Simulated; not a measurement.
SrSbPt. A set of calculations on one system.

Space group P-6m2; the calculation finds a residual pressure of about −4 GPa at this fixed cell. The cell comes from a database of computed structures, not from a measurement.

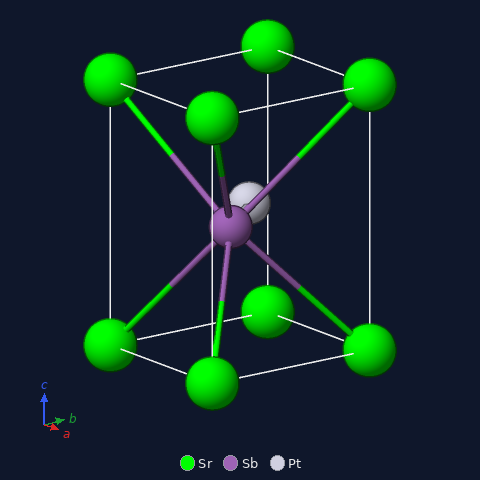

The conventional cell.

Input

```
crystal:
  lattice:
    - [4.5071737147, 0.0, 0.0]
    - [-2.2535868574, 3.9033269362, 0.0]
    - [0.0, 0.0, 4.63998053]
  atoms:
    - { symbol: Sr, position: [0.0, 0.0, 0.0] }
    - { symbol: Sb, position: [0.66666667, 0.33333333, 0.5] }
    - { symbol: Pt, position: [0.33333333, 0.66666667, 0.5] }
basis:
  ecutwfc: 420
  fft_grid_basis: typed
kpoints:
  mp_grid: { grid: [9, 9, 8] }
hamiltonian:
  xc: lda
scf:
  occupations: { method: gaussian, width: 0.05 }
output:
  forces: true
  stress: true
  eigenvalues: true
  bader: true
  write_density: true
  volumetric_format: npy
  elf: true
```

Command:

```sh
dft run input.yaml --threads 1 --pin off --max-ram 2560MiB --backend cpu --events-out ev --progress --plain --runs-dir out
```

The picture shows the conventional cell (a = 4.51 Å, b = 4.51 Å, c = 4.64 Å, α = 90.00°, β = 90.00°, γ = 120.00°).

Theory: DFT LDA, scalar-relativistic, plane waves, PAW.

Core electrons are frozen (PAW), so the maps are meaningful between the atoms, not at the nuclei.

### 1. Bonding charge

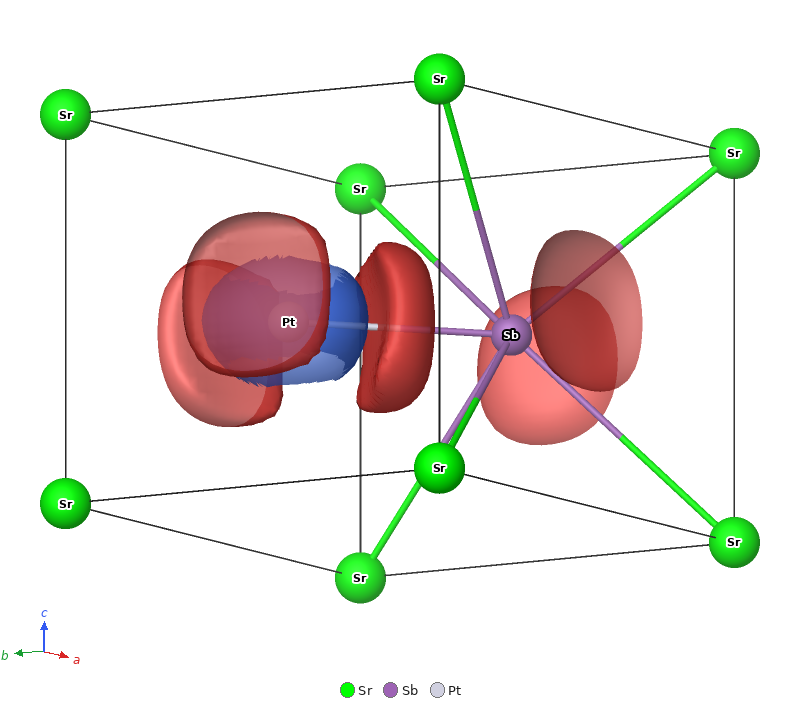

Bonding charge density, ρ(crystal) − Σ ρ(neutral atoms): red surfaces at +0.03 and blue ones at −0.03 e/Å³, in the conventional cell seen at an oblique angle (the regions close to the nuclei are left out). Cores are masked to 1.0 Å (Sr), 0.9 Å (Sb) and 0.9 Å (Pt).

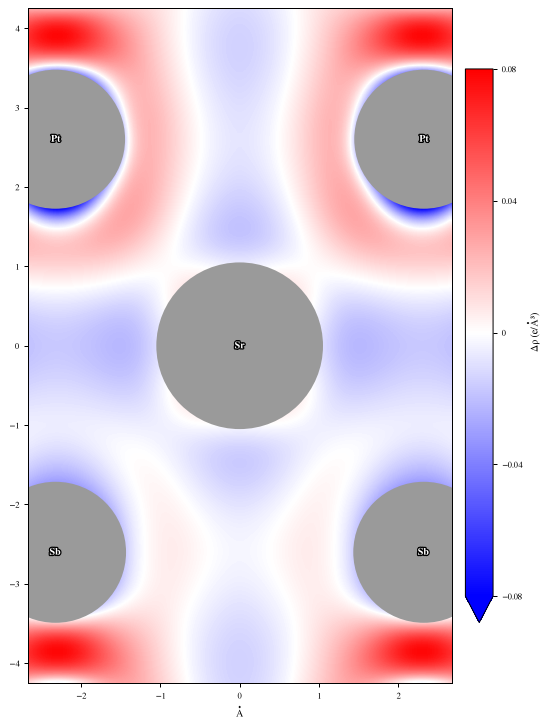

Also shown: a map on the (110) plane of the conventional cell, with grey discs over the atomic cores.

> What does the deformation density say about the bonding?

Pt–Sb (2.60 Å): Δρ is +0.08 e/Å³ at the midpoint.
- Sb–Sr (3.49 Å): Δρ is about zero at the midpoint.
- Pt–Sr (3.49 Å): Δρ is +0.012 e/Å³ at the midpoint.
- Over the whole cell, outside the masked cores, the largest gain, 0.08 e/Å³, lies 1.3 Å from a platinum nucleus and 1.3 Å from an antimony one, and the largest loss lies at the edge of the masked core of Pt.
- In all about 0.20 e an atom is rearranged against the free atoms.
- Bader charges: Sr +1.37, Sb −0.19 and Pt −1.18 e.

### 2. States by energy

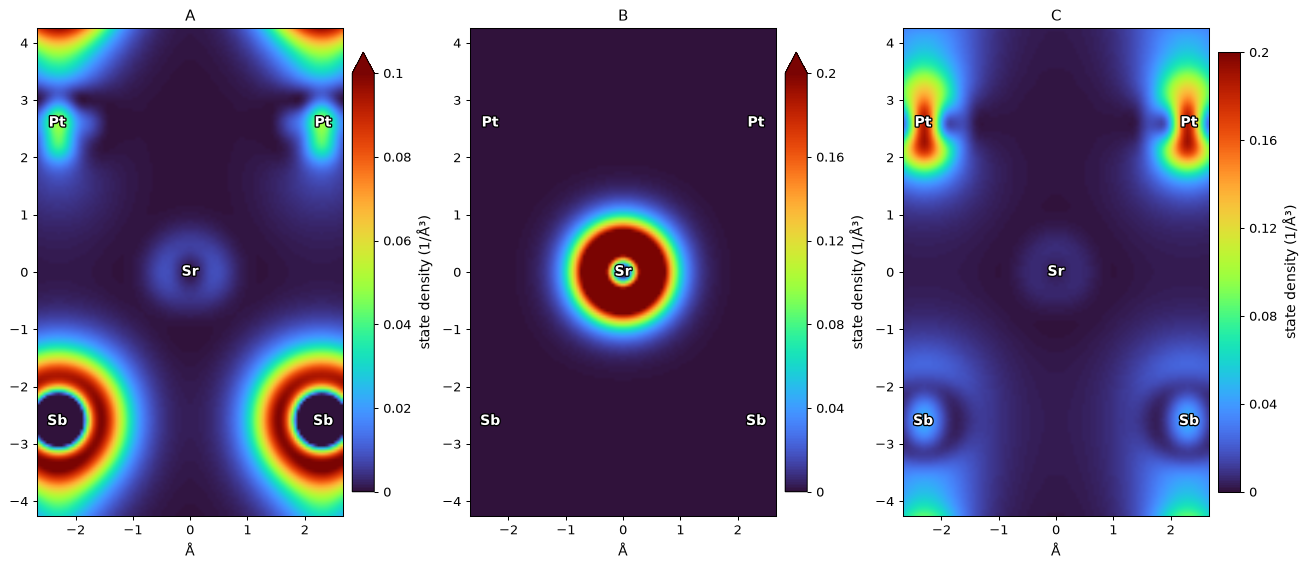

SrSbPt: densities of the states in three energy windows, on the (110) plane of the conventional cell.

> The windows, about the Fermi level, are −17.18 to −16.98 eV, −10.4 to −9.1 eV and −5.1 to −3.4 eV. Which panel shows which?

Panel A: −10.4 to −9.1 eV, a separate group of bands, mainly Sb 5s (75 %) and Pt 6s (10 %).
Panel B: −17.18 to −16.98 eV, a separate group of bands (semicore or deep states), mainly Sr 4p (over 95 %).
Panel C: −5.1 to −3.4 eV, the lower third of the occupied valence band, mainly Pt 5d (50 %), Sb 5p (40 %) and Pt 6s (10 %).
The characters are Löwdin shares on a minimal set of atomic orbitals.

### 3. Moving an atom

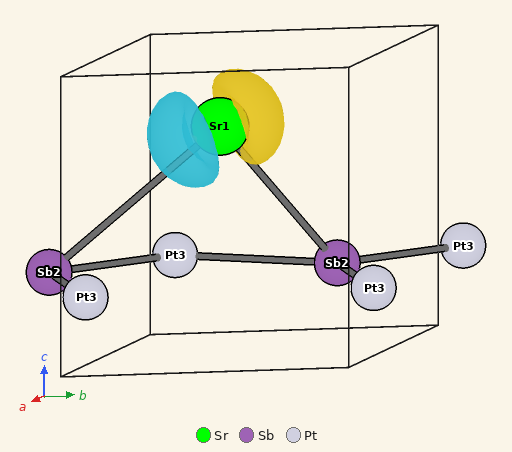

SrSbPt: one atom of the 3-atom cell (and its periodic copies) was moved a little. Density after less density before, yellow at +0.3 and cyan at −0.3 e/Å³, seen slightly off an axis; cell a = 4.51 Å, b = 4.51 Å, c = 4.64 Å, α = 90.00°, β = 90.00°, γ = 120.00°. The lobes lie largely inside the PAW sphere, where the density is a smoothed one.

> Which atom moved, and which way?

Sr1 moved towards the yellow lobe, up and to the right in the picture. In the run the shift was 0.15 Å roughly along [0 2 1] in the axes of the cell drawn.

> What restoring force does the calculation give for this move?

The force on it changes by 0.29 eV/Å along the move, against it: a stiffness of about 1.9 eV/Å² for this sublattice shift.

### 4. Putting it together

Charge passes from Sr (Pauling electronegativity 0.95, the largest loss an atom) to Pt (2.28, the largest gain), the direction that the scale predicts.

Run times: 61 s (base cell), 26 s (state densities) and 2.6 min (moved atom), on 1 thread of Arm Neoverse N1, on a shared host.
